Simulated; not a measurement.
## Run report: C₂H₄BrCu, single-point calculation

The run: single-point calculation of C₂H₄BrCu (Cu(C2H4)Br). Method and program: RKS PBE0-D4/def2-SVP.

The geometry comes from this level: PBE0-D4/def2-SVP.

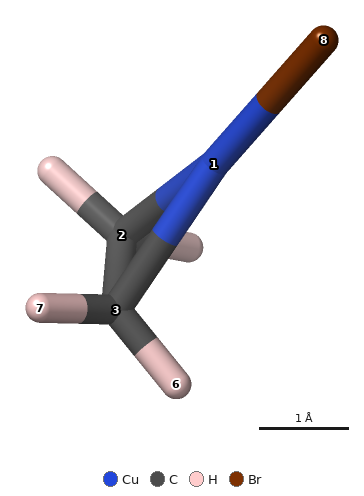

The input geometry (stick view, seen at a tilt; atoms are numbered from 1 in the order of the input). Sticks mark near contacts.

## Input file
```yaml
crystal:
  periodic: [false, false, false]
  atoms:
    - {symbol: Cu, position_ang: [-0.005959, 0.007903, -1.223245]}
    - {symbol: C, position_ang: [-0.385793, 0.558890, 0.720293]}
    - {symbol: C, position_ang: [0.392405, -0.567665, 0.709263]}
    - {symbol: H, position_ang: [0.057022, 1.555776, 0.820195]}
    - {symbol: H, position_ang: [-1.474817, 0.497580, 0.820856]}
    - {symbol: H, position_ang: [-0.049471, -1.565790, 0.800578]}
    - {symbol: H, position_ang: [1.482362, -0.507589, 0.799960]}
    - {symbol: Br, position_ang: [-0.015748, 0.020905, -3.447880]}
basis:
  gaussian: {orbitals: def2-SVP, initial_orbitals: start.molden}
hamiltonian: {xc: pbe0, dispersion: d4}
output: {orbitals: {seedname: orbitals}}
```

Machine: 4 threads of Arm Neoverse V1, 23 GiB of memory available, shared host.

Run as:
```bash
dft run in.yaml --threads 4 --pin off --events-out ev --progress --plain --max-ram 3916MiB
```

## Output
```
Functional definition: PBE0
  name "PBE0"
  cite "Adamo & Barone, J. Chem. Phys. 110, 6158 (1999) doi:10.1063/1.478522"
  cite "Perdew, Burke & Ernzerhof, Phys. Rev. Lett. 77, 3865 (1996) doi:10.1103/PhysRevLett.77.3865"
  parent pbe
  parameter a = 0.25
  parameter kappa = 0.804
  parameter beta = 0.06672455060314922
  exchange = (1 - a)*pbe_x(kappa = kappa, mu = beta*pi^2/3) + a*exact_x
  correlation = pbe_c(beta = beta)
1151 factors; integrals over basis functions are off by at most 9.3e-4 eV
mean field evaluation 1: about -116793.9421 eV, gradient 5.0e-1 eV
mean field evaluation 2: about -116794.0986 eV, gradient 4.0e-4 eV
mean field evaluation 4: about -116794.0986 eV, gradient 1.1e-5 eV
mean field evaluation 8: about -116793.8876 eV, gradient 6.2e0 eV
mean field evaluation 16: about -116794.0986 eV, gradient 1.1e-2 eV
mean field -116794.09864075 eV, -4292.1039591642 hartree, gradient 1.1e-5 eV, S^2 0.000000; 1 other end points of the search recorded, 0 dependent functions left out
reference -116794.09868120 eV, -4292.1039606506 hartree; 40, 40 occupied and 71, 71 virtual orbitals, 1151 factors
Total energy: -116794.23355552 eV, -4292.1089171904 hartree
```

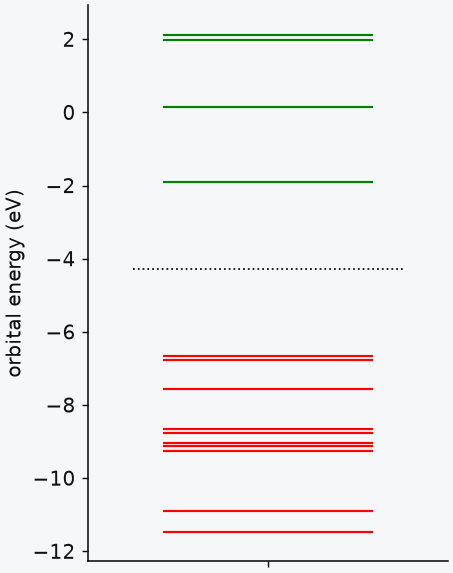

Orbital energies near the frontier; the dotted line parts filled from empty levels, and levels within 0.02 eV of each other stand side by side. Highest filled −6.67 eV, lowest empty −1.90 eV, 4.77 eV apart.

## Results in brief

```tsv
quantity	value
outcome	converged
total energy	−116794.2336 eV
mean-field energy	−116794.0987 eV
dispersion energy	−0.1349 eV
SCF solution under orbital rotations	stable
HOMO	−6.67 eV
LUMO	−1.90 eV
wall time	1.9 s (CPU time 6.5 s)
peak memory	0.24 GiB
```
